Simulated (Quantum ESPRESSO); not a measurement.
# Monolayer CdCl2: surface electronic structure, part 7 of 8

Aim: the bands that angle-resolved photoemission would see on monolayer CdCl2, and the vacuum level. Spin–orbit coupling is left out of the bands unless a step names it.

Quantum ESPRESSO 7.5; DFT, PBEsol, plane waves, ultrasoft GBRV pseudopotentials, scalar-relativistic.

So far. Step 2 (The crystal that the slab is cut from): At this level the gap is 2.90 eV on the k-mesh of the self-consistent run, which can miss the band edges.

## 10. Projected DOS and spectra

projwfc.x splits the states by atom and shell, which the spectra need, since each shell has its own cross section.

File projwfc.in:

```
&projwfc
  prefix = 'pes'
  outdir = './tmp'
  filpdos = 'pes'
  ngauss = 0
  degauss = 0.00882
  DeltaE = 0.05
  Emin = -33.0
  Emax = 9.0
/
```

Started as:

```console
$ OMP_NUM_THREADS=1 mpirun -n 4 projwfc.x -in projwfc.in > projwfc.out
```

The program printed:

```text
[banner, memory and clock lines left out]
Program PROJWFC v.7.5 starts

          URL

     ./tmp/pes.save/

     IMPORTANT: XC functional enforced from input :
     Exchange-correlation= PBESOL
                           (   1   4  10   8   0   0   0)
     Any further DFT definition will be discarded
     Please, verify this is what you really want

     Check: negative core charge=   -0.000001

     negative rho (up, down):  5.103E-02 0.000E+00

     Gaussian broadening (read from input): ngauss,degauss=   0    0.008820

     Calling projwave ....
     one sub-group per band group will be used

     linear algebra parallelized on   4 procs

  Problem Sizes
  natomwfc =           17
  nx       =            9
  nbnd     =           21
  nkstot   =           10
  npwx     =         2177
  nkb      =           54

     Atomic states used for projection
     (read from pseudopotential files):

     state #   1: atom   1 (Cl ), wfc  1 (l=0 m= 1)
     state #   2: atom   1 (Cl ), wfc  2 (l=1 m= 1)
     state #   3: atom   1 (Cl ), wfc  2 (l=1 m= 2)
     state #   4: atom   1 (Cl ), wfc  2 (l=1 m= 3)
     state #   5: atom   2 (Cd ), wfc  1 (l=2 m= 1)
     state #   6: atom   2 (Cd ), wfc  1 (l=2 m= 2)
     state #   7: atom   2 (Cd ), wfc  1 (l=2 m= 3)
     state #   8: atom   2 (Cd ), wfc  1 (l=2 m= 4)
     state #   9: atom   2 (Cd ), wfc  1 (l=2 m= 5)
     state #  10: atom   2 (Cd ), wfc  2 (l=0 m= 1)
     state #  11: atom   2 (Cd ), wfc  3 (l=1 m= 1)
     state #  12: atom   2 (Cd ), wfc  3 (l=1 m= 2)
     state #  13: atom   2 (Cd ), wfc  3 (l=1 m= 3)
     state #  14: atom   3 (Cl ), wfc  1 (l=0 m= 1)
     state #  15: atom   3 (Cl ), wfc  2 (l=1 m= 1)
     state #  16: atom   3 (Cl ), wfc  2 (l=1 m= 2)
     state #  17: atom   3 (Cl ), wfc  2 (l=1 m= 3)

 k =   0.0000000000  0.0000000000  0.0000000000
==== e(   1) =   -18.31462 eV ====
     psi = 0.435*[#   1]+0.435*[#  14]+0.125*[#  10]+0.002*[#   2]+0.002*[#  15]

    |psi|^2 = 0.999
==== e(   2) =   -18.10738 eV ====
     psi = 0.424*[#   1]+0.424*[#  14]+0.117*[#  11]+0.031*[#   8]+0.001*[#   2]
          +0.001*[#  15]
    |psi|^2 = 0.999
==== e(   3) =   -11.61996 eV ====
     psi = 0.457*[#   6]+0.457*[#   7]+0.039*[#   4]+0.039*[#  16]+0.002*[#   3]
          +0.002*[#  17]+0.001*[#  12]+0.001*[#  13]
    |psi|^2 = 0.998
==== e(   4) =   -11.61996 eV ====
     psi = 0.457*[#   6]+0.457*[#   7]+0.039*[#   4]+0.039*[#  16]+0.002*[#   3]
          +0.002*[#  17]+0.001*[#  12]+0.001*[#  13]
    |psi|^2 = 0.998
==== e(   5) =   -11.35711 eV ====
     psi = 0.966*[#   5]+0.015*[#   2]+0.015*[#  15]+0.002*[#  10]
    |psi|^2 = 0.998
==== e(   6) =   -11.33732 eV ====
     psi = 0.903*[#   8]+0.030*[#   2]+0.030*[#  15]+0.012*[#   1]+0.012*[#  14]
          +0.012*[#  11]
    |psi|^2 = 0.998
==== e(   7) =   -11.14817 eV ====
     psi = 0.999*[#   9]
    |psi|^2 = 0.999
==== e(   8) =    -7.33801 eV ====
     psi = 0.355*[#   2]+0.355*[#  15]+0.205*[#  10]+0.030*[#   5]+0.026*[#   1]
          +0.026*[#  14]
    |psi|^2 = 0.997
==== e(   9) =    -6.19626 eV ====
     psi = 0.293*[#   4]+0.293*[#  16]+0.128*[#   3]+0.128*[#  17]+0.057*[#  12]
          +0.057*[#  13]+0.021*[#   6]+0.021*[#   7]
    |psi|^2 = 0.999
==== e(  10) =    -6.19626 eV ====
     psi = 0.293*[#   4]+0.293*[#  16]+0.128*[#   3]+0.128*[#  17]+0.057*[#  12]
          +0.057*[#  13]+0.021*[#   6]+0.021*[#   7]
    |psi|^2 = 0.999
==== e(  11) =    -5.44753 eV ====
     psi = 0.467*[#   2]+0.467*[#  15]+0.062*[#   8]
    |psi|^2 = 0.998
==== e(  12) =    -5.19676 eV ====
     psi = 0.352*[#   3]+0.352*[#  17]+0.126*[#   4]+0.126*[#  16]+0.021*[#   6]
          +0.021*[#   7]
    |psi|^2 = 0.999
==== e(  13) =    -5.19676 eV ====
     psi = 0.352*[#   3]+0.352*[#  17]+0.126*[#   4]+0.126*[#  16]+0.021*[#   6]
          +0.021*[#   7]
    |psi|^2 = 0.999
==== e(  14) =    -1.57996 eV ====
     psi = 0.646*[#  10]+0.120*[#   2]+0.120*[#  15]+0.037*[#   1]+0.037*[#  14]
          +0.002*[#   5]
    |psi|^2 = 0.962
==== e(  15) =     0.71457 eV ====
     psi = 0.814*[#  11]+0.060*[#   1]+0.060*[#  14]+0.002*[#   8]+0.001*[#   2]
          +0.001*[#  15]
    |psi|^2 = 0.937
==== e(  16) =     2.24655 eV ====
     psi = 0.004*[#  10]+0.001*[#   2]+0.001*[#  15]
    |psi|^2 = 0.007
[...]
psi = 0.003*[#  10]+0.002*[#   2]+0.002*[#  15]
[...]
psi = 0.003*[#  10]
[...]
psi = 0.009*[#  11]
[...]
psi = 0.370*[#  12]+0.370*[#  13]+0.037*[#   4]+0.037*[#  16]+0.015*[#   3]
          +0.015*[#  17]
[...]
k =   0.0000000000  0.1666666667  0.0000000000
[...]
psi = 0.431*[#   1]+0.431*[#  14]+0.101*[#  10]+0.015*[#  12]+0.015*[#  13]
          +0.002*[#   6]+0.002*[#   7]+0.002*[#   2]+0.002*[#  15]
[...]
psi = 0.425*[#   1]+0.425*[#  14]+0.103*[#  11]+0.027*[#   8]+0.006*[#  12]
          +0.006*[#  13]+0.002*[#   6]+0.002*[#   7]
[...]
psi = 0.457*[#   6]+0.457*[#   7]+0.039*[#   4]+0.039*[#  16]+0.002*[#   3]
          +0.002*[#  17]
[...]
+0.027*[#   5]+0.003*[#  10]+0.003*[#   2]+0.003*[#  15]+0.002*[#   3]
          +0.002*[#  17]
[...]
+0.012*[#  15]+0.002*[#  10]+0.001*[#   1]+0.001*[#  14]
[...]
+0.025*[#  15]+0.012*[#   1]+0.012*[#  14]+0.009*[#  11]+0.001*[#   4]
          +0.001*[#  16]
[...]
psi = 0.995*[#   9]+0.002*[#   3]+0.002*[#  17]
[...]
+0.024*[#   1]+0.024*[#  14]+0.015*[#   5]+0.007*[#   6]+0.007*[#   7]
          +0.005*[#  11]
[...]
+0.103*[#  15]+0.062*[#  12]+0.062*[#  13]+0.023*[#  11]+0.014*[#   6]
          +0.014*[#   7]+0.009*[#   5]+0.002*[#   1]+0.002*[#  14]
[...]
+0.053*[#  13]+0.024*[#   6]+0.024*[#   7]+0.001*[#   9]
[...]
+0.064*[#  17]+0.047*[#   8]+0.006*[#   6]+0.006*[#   7]+0.002*[#  11]
          +0.002*[#   5]
[...]
+0.027*[#  16]+0.012*[#   6]+0.012*[#   7]+0.011*[#   8]
[...]
+0.018*[#   7]+0.002*[#   9]
[...]
+0.019*[#   4]+0.019*[#  16]+0.017*[#  12]+0.017*[#  13]+0.011*[#  11]
          +0.003*[#   3]+0.003*[#  17]+0.001*[#   5]
[...]
+0.003*[#  10]+0.002*[#  12]+0.002*[#  13]+0.002*[#   8]
[...]
+0.002*[#  11]+0.002*[#   3]+0.002*[#  17]+0.001*[#   2]+0.001*[#  15]

[...]
+0.002*[#   3]+0.002*[#  17]+0.002*[#  11]
[...]
+0.047*[#  16]+0.032*[#   1]+0.032*[#  14]
[...]
+0.012*[#  14]+0.002*[#   2]+0.002*[#   8]+0.002*[#  15]
[...]
+0.001*[#   3]+0.001*[#  15]+0.001*[#  17]
[...]
psi = 0.001*[#  10]
[...]
psi = 0.387*[#  12]+0.387*[#  13]+0.037*[#   4]+0.037*[#  16]
[...]
psi = 0.008*[#  11]+0.003*[#  10]
[...]
k =   0.1666666667  0.1666666667  0.0000000000
[...]
+0.003*[#   6]+0.003*[#   7]+0.001*[#   2]+0.001*[#  15]
[...]
+0.012*[#  13]+0.004*[#   6]+0.004*[#   7]
[...]
+0.002*[#   2]+0.002*[#   3]+0.002*[#  15]+0.002*[#  17]
[...]
+0.002*[#   1]+0.002*[#  14]+0.001*[#   9]
[...]
+0.005*[#   9]+0.001*[#  10]
[...]
+0.001*[#  12]+0.001*[#  13]
[...]
+0.001*[#  10]+0.001*[#  12]+0.001*[#  13]
[...]
+0.015*[#  16]+0.009*[#   6]+0.009*[#   7]+0.009*[#   8]
[...]
+0.005*[#   3]+0.005*[#  17]
[...]
psi = 0.024*[#  12]+0.024*[#  13]+0.001*[#   3]+0.001*[#  17]
[...]
k =   0.1666666667  0.3333333333  0.0000000000
[...]
+0.001*[#   1]+0.001*[#  14]
[...]
+0.003*[#   3]+0.003*[#  17]
[...]
+0.010*[#   4]+0.010*[#  16]
[...]
+0.001*[#   3]+0.001*[#  17]
[...]
+0.002*[#   2]+0.002*[#  15]
[...]
+0.001*[#   3]+0.001*[#  17]
[...]
+0.001*[#   2]+0.001*[#  15]
[...]
k =   0.1666666667 -0.5000000000  0.0000000000
[...]
+0.002*[#   5]+0.001*[#  10]
[...]
+0.003*[#   7]+0.002*[#   5]+0.001*[#  12]+0.001*[#  13]
[...]
+0.076*[#  13]+0.010*[#   1]+0.010*[#  14]+0.003*[#   9]
[...]
+0.003*[#   7]+0.002*[#   1]+0.002*[#  14]+0.002*[#  10]
[...]
psi = 0.008*[#  12]+0.008*[#  13]+0.003*[#  11]
[...]
k =   0.3333333333  0.3333333333  0.0000000000
[...]
+0.006*[#   1]+0.006*[#  14]+0.005*[#   6]+0.005*[#   7]
[...]
+0.003*[#   1]+0.003*[#  14]
[...]
+0.004*[#   6]+0.004*[#   7]
[...]
+0.006*[#  12]+0.006*[#  13]
[...]
+0.002*[#   2]+0.002*[#  15]+0.001*[#   1]+0.001*[#  14]
[...]
psi = 0.008*[#  12]+0.008*[#  13]+0.002*[#   3]+0.002*[#  17]
[...]
psi = 0.003*[#  10]
[...]
k =   0.3333333333 -0.5000000000  0.0000000000
[...]
+0.011*[#   6]+0.011*[#   7]+0.011*[#  10]+0.004*[#   8]
[...]
+0.002*[#  11]
[...]
+0.003*[#  14]
[...]
+0.008*[#  14]+0.004*[#   2]+0.004*[#  15]+0.001*[#   4]+0.001*[#  10]
[...]
+0.008*[#   2]+0.008*[#  15]+0.003*[#  12]+0.003*[#  13]
[...]
+0.014*[#   5]+0.009*[#  11]+0.006*[#   6]+0.006*[#   7]+0.005*[#   1]
          +0.005*[#  14]+0.002*[#   8]
[...]
+0.018*[#  15]+0.018*[#  12]+0.018*[#  13]+0.011*[#   6]+0.011*[#   7]
          +0.005*[#  10]+0.001*[#   5]
[...]
+0.061*[#  13]+0.008*[#   1]+0.008*[#  14]+0.007*[#   9]+0.002*[#   6]
          +0.002*[#   7]
[...]
+0.030*[#  13]+0.021*[#   8]+0.012*[#  11]+0.006*[#   5]+0.004*[#   1]
          +0.004*[#  14]+0.004*[#   6]+0.004*[#   7]
[...]
+0.004*[#   6]+0.004*[#   7]
[...]
+0.002*[#   6]+0.002*[#   7]
[...]
+0.018*[#  12]+0.018*[#  13]+0.010*[#   1]+0.010*[#  14]+0.003*[#  11]

[...]
+0.037*[#  14]+0.013*[#   3]+0.013*[#  17]+0.002*[#   6]+0.002*[#   7]

[...]
+0.022*[#   4]+0.022*[#  16]+0.020*[#   1]+0.020*[#  14]+0.013*[#  11]
          +0.002*[#   6]+0.002*[#   7]
[...]
+0.001*[#  15]+0.001*[#   1]+0.001*[#  14]
[...]
+0.006*[#   1]+0.006*[#  14]+0.004*[#  10]+0.001*[#   8]
[...]
+0.002*[#  13]
[...]
k =  -0.5000000000 -0.5000000000  0.0000000000
[...]
+0.016*[#   7]
[...]
+0.016*[#   7]
[...]
psi = 0.942*[#   8]+0.026*[#   4]+0.026*[#  16]+0.003*[#  11]
[...]
psi = 0.960*[#   9]+0.019*[#   3]+0.019*[#  17]
[...]
psi = 0.971*[#   5]+0.012*[#   4]+0.012*[#  16]+0.005*[#  10]
[...]
psi = 0.475*[#   6]+0.475*[#   7]+0.013*[#   1]+0.013*[#  14]+0.008*[#   2]
          +0.008*[#  15]+0.003*[#  12]+0.003*[#  13]
[...]
psi = 0.475*[#   6]+0.475*[#   7]+0.013*[#   1]+0.013*[#  14]+0.008*[#   2]
          +0.008*[#  15]+0.003*[#  12]+0.003*[#  13]
[...]
psi = 0.330*[#   4]+0.330*[#  16]+0.309*[#  10]+0.027*[#   5]
[...]
psi = 0.382*[#   4]+0.382*[#  16]+0.180*[#  11]+0.054*[#   8]
[...]
psi = 0.434*[#   2]+0.434*[#  15]+0.052*[#  12]+0.052*[#  13]+0.007*[#   1]
          +0.007*[#  14]+0.006*[#   6]+0.006*[#   7]
[...]
psi = 0.434*[#   2]+0.434*[#  15]+0.052*[#  12]+0.052*[#  13]+0.007*[#   1]
          +0.007*[#  14]+0.006*[#   6]+0.006*[#   7]
[...]
psi = 0.478*[#   3]+0.478*[#  17]+0.039*[#   9]
[...]
psi = 0.499*[#   3]+0.499*[#  17]
[...]
==== e(  14) =     0.78244 eV ====
     psi = 0.626*[#  10]+0.154*[#   4]+0.154*[#  16]+0.001*[#   5]
    |psi|^2 = 0.934
==== e(  15) =     1.71898 eV ====
     psi = 0.339*[#  12]+0.339*[#  13]+0.048*[#   2]+0.048*[#  15]+0.036*[#   1]
          +0.036*[#  14]+0.003*[#   6]+0.003*[#   7]
    |psi|^2 = 0.850
==== e(  16) =     1.71898 eV ====
     psi = 0.339*[#  12]+0.339*[#  13]+0.048*[#   2]+0.048*[#  15]+0.036*[#   1]
          +0.036*[#  14]+0.003*[#   6]+0.003*[#   7]
    |psi|^2 = 0.850
==== e(  17) =     4.55105 eV ====
     psi = 0.002*[#   3]+0.002*[#  17]
    |psi|^2 = 0.005
==== e(  18) =     5.75926 eV ====
     psi = 0.245*[#  11]+0.018*[#   4]+0.018*[#  16]+0.002*[#   8]
    |psi|^2 = 0.283
==== e(  19) =     5.86193 eV ====
     psi = 0.040*[#  10]+0.003*[#   4]+0.003*[#  16]
    |psi|^2 = 0.046
==== e(  20) =     6.10339 eV ====
     psi = 0.015*[#  12]+0.015*[#  13]+0.003*[#   2]+0.003*[#  15]+0.002*[#   1]
          +0.002*[#  14]
    |psi|^2 = 0.041
==== e(  21) =     6.10556 eV ====
     psi = 0.014*[#  12]+0.014*[#  13]+0.003*[#   2]+0.003*[#  15]+0.002*[#   1]
          +0.002*[#  14]
    |psi|^2 = 0.038

Lowdin Charges:

     Atom #   1: total charge =   7.1483, s =  1.8059,
     Atom #   1: total charge =   7.1483, p =  5.3425, pz=  1.7844, px=  1.9257, py=  1.6323,
     Atom #   1: total charge =   7.1483, d =  0.0000, dz2=  0.0000, dxz=  0.0000, dyz=  0.0000, dx2-y2=  0.0000, dxy=  0.0000,
     Atom #   2: total charge =  11.6485, s =  0.6407,
     Atom #   2: total charge =  11.6485, p =  1.0389, pz=  0.3299, px=  0.3545, py=  0.3545,
     Atom #   2: total charge =  11.6485, d =  9.9689, dz2=  1.9962, dxz=  1.9915, dyz=  1.9915, dx2-y2=  1.9925, dxy=  1.9973,
     Atom #   3: total charge =   7.1483, s =  1.8059,
     Atom #   3: total charge =   7.1483, p =  5.3425, pz=  1.7844, px=  1.6323, py=  1.9257,
     Atom #   3: total charge =   7.1483, d =  0.0000, dz2=  0.0000, dxz=  0.0000, dyz=  0.0000, dx2-y2=  0.0000, dxy=  0.0000,
     Spilling Parameter:   0.0021
```

It took 1.1 s on 4 MPI ranks of Arm Neoverse V1, shared host.

This step gave:

```yaml
gap_from_the_dos_mesh: 3.617 eV
share_of_occupied_states_in_no_projected_shell: 0.002 of the occupied states in the window
```

The DOS has structure finer than the step of the table below, so its rows give means over 2 eV, whole bins alone (the curve runs from -13.5 to 9.35 eV). Peaks (eV: height): total -13.0: 14.1, -6.1: 20.9, -0.6: 8.99, 9.1: 6.87; Cl 3p -2.9: 2.08, -1.6: 4.39, -1.2: 4.5, -0.6: 8.47; Cd 4d -6.1: 20.2; Cl 3s -13.0: 12.1; Cd 5p 7.4: 2.77, 7.9: 2.08, 8.3: 1.53, 9.0: 1.72.

The DOS by E, zero at the valence-band maximum; means over each step; values in states/eV/cell:

```csv
E (eV),total,Cl 3p,Cd 4d,Cl 3s,Cd 5p,Cd 5s
-12,1.40,0.00253,0.0356,1.20,0.129,0.0244
-10,0,0,0,0,0,0
-8,0,0,0,0,0,0
-6,5.00,0.201,4.73,0.0371,0.0113,0.00788
-4,0.397,0.262,0.00875,0.00569,0.0117,0.107
-2,2.29,1.77,0.0729,0.0349,0.257,0.149
0,3.31,3.11,0.123,0.00462,0.0674,0.00227
2,0,0,0,0,0,0
4,0.578,0.143,3.8e-4,0.0382,0.0416,0.341
6,0.705,0.135,0.00115,0.0405,0.240,0.249
8,3.12,0.230,0.00557,0.0772,1.25,0.0503
```

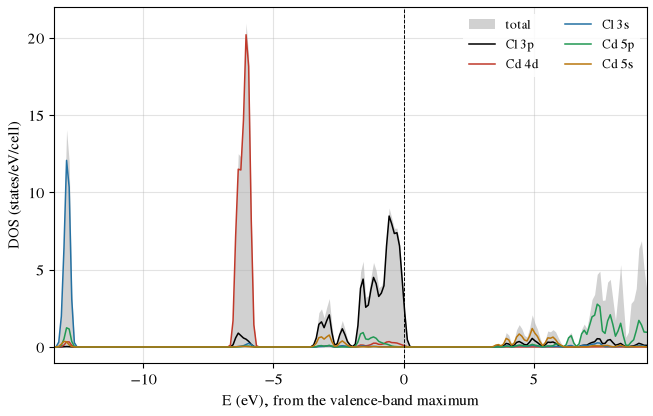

DOS against E.

Maxima picked by a test of local sharpness, so broad peaks and shoulders can be missing; peaks within 0.45 eV of a curve's cut are left out. Valence peaks, by row:

```csv
photon energy (eV),binding energy (eV),height (% of the maximum within 13 eV),main shell,its share (%)
21.2,6.078,52.99,Cd 4d,90.53
21.2,2.928,18.44,Cl 3p,96.94
21.2,2.328,11.46,Cl 3p,96.79
21.2,1.578,43.09,Cl 3p,97.53
21.2,1.128,53.15,Cl 3p,97.28
21.2,0.4782,100,Cl 3p,98.51
60,6.078,100,Cd 4d,99.59
60,1.078,5.517,Cl 3p,59.25
60,0.5282,9.259,Cl 3p,67.06
150,12.93,34.25,Cl 3s,97.51
150,6.078,62.35,Cd 4d,90.19
150,2.928,19.92,Cl 3p,89.38
150,2.328,12.53,Cl 3p,88.24
150,1.578,43.39,Cl 3p,96.48
150,1.128,53.33,Cl 3p,96.57
150,0.4782,100,Cl 3p,98.13
1487,12.93,14.4,Cl 3s,92.31
1487,6.078,100,Cd 4d,98.99
1487,1.578,6.274,Cl 3p,72.04
1487,1.128,8.138,Cl 3p,68.32
1487,0.5282,13.64,Cl 3p,76.87
5415,12.93,36.58,Cl 3s,94.95
5415,6.078,100,Cd 4d,98.25
5415,2.928,6.709,Cd 5s,50.17
5415,2.378,4.059,Cd 5s,41.74
5415,1.578,6.639,Cl 3p,56.63
5415,1.128,8.103,Cl 3p,57.08
5415,0.5282,12.15,Cl 3p,71.77
```

Spectra as before, but with a recipe of its own (widths, and in some runs the light), which changes peak heights and what is resolved: Gaussian 0.15 eV, Lorentzian 0.05 eV plus 0.05 times the binding energy, unpolarised light, analyser at 54.7°, emission 0° from the normal, Fermi edge at 300 K; some photon energies differ too.

The two runs compared:

```csv
quantity,this run,base run,difference
gap from the DOS mesh (eV),3.617,3.677,-0.0600
```

The two runs differ clearly in the gap from the DOS mesh: 3.62 eV against 3.68 eV.

(Continued in part 8 of 8.)

[Logs are printed without paths, hosts, clocks, repeated set-up lines and the standing remarks that a program may print on its own settings, such as how far it seeks lower states.]

[Hosts, paths, dates, database ids (printed as entryN), source tags and the programs' standing remarks are cut or masked in the printed files.]

[Maps of the electrostatic potential energy from the unnamed code leave out the sawtooth potential of an applied field or a dipole correction, so their vacuum need not be flat; work functions include it.]
